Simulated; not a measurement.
# InAs (F-43m): energy less the reference against strain, fitted and tested on a withheld row

The database entry behind the starting cell differs from later determinations by our own check (about 0.4 % short), so it need not match the best structure at ambient conditions.

System: InAs (F-43m), 1 As and 1 In in the cell. From the study “InAs (F-43m): modes against uniaxial strain along [110]”.

Method: DFT LDA, scalar-relativistic, plane waves, PAW; PAW set soft_1. Settings shared by all rows: cutoff 420 eV, 12×12×12 k-mesh, Gaussian occupations. The PAW files were made for PBE; the program adapts parts of them to the functional of the run, but their partial waves stay those of PBE, an approximation that was not tested in this session. Only the zone centre was solved, so an instability at another wavevector cannot show here. The k mesh is shifted off Γ, so the gap on the mesh misses a band edge that lies there. The shift also lowers the symmetry that the program can use, which splits degenerate modes slightly; labels are left out.

Stress is positive in compression; energies are extrapolated to zero smearing, and E0 is that at rest; the edges not held and the atoms are relaxed in each cell; all runs use 12×12×12 k points and Gaussian smearing of 0.015 eV.

Computed values, one withheld:

```csv
strain (%),energy less the reference (meV/atom)
-4,11.16
-3,6.17
-2,2.69
-1,0.66
0,0.00
1,0.66
2,?
3,5.64
4,9.84
```

**Question.** Fit the rows given and predict the energy less the reference at strain = 2 %.

**Law.** Counted from rest, the energy starts with the square of the strain, and a cubic term holds the first anharmonic part. In symbols, E = c2 x² + c3 x³, x in %, with energy less the reference in meV/atom.

**Fit.** Least squares on 7 rows gives c2 = 0.65613 and c3 = -0.010222.

```csv
strain (%),computed,fit,computed − fit
-4,11.16,11.152,0.008
-3,6.17,6.181,-0.011
-2,2.69,2.706,-0.016
-1,0.66,0.666,-0.006
1,0.66,0.646,0.014
3,5.64,5.629,0.011
4,9.84,9.844,-0.004
```

The cubic term is negative, so stretching costs less than compression of the same size.

**Prediction.** At strain = 2 % the law predicts 2.543 meV/atom. The computed value is 2.56 meV/atom, 0.017 above the prediction. The row lies between fitted rows, so this is an interpolation. The miss is 1.6 times the rms residual of the fit, 0.011.

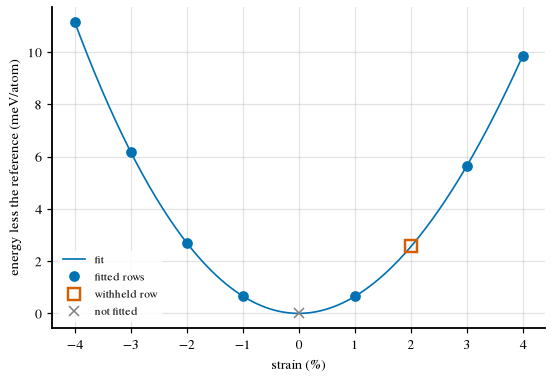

The rows, the fitted law and the withheld row.

Wall times in the study that this comes from, which may hold more runs than are used here (LDA, InAs, 2 atoms, k-mesh 12×12×12, cutoff 420 eV), all on 4 threads of Arm Neoverse V1, shared host:

| run | runs | wall time |
| --- | --- | --- |
| cell relaxation | 10 | 7.9 to 63 s each |
| DFPT phonons | 9 | 40 s to 1.9 min each |

[Logs are printed without paths, hosts, clocks, repeated set-up lines and the standing remarks that a program may print on its own settings, such as how far it seeks lower states.]

[Hosts, paths, dates, database ids (printed as entryN), source tags and the programs' standing remarks are cut or masked in the printed files.]
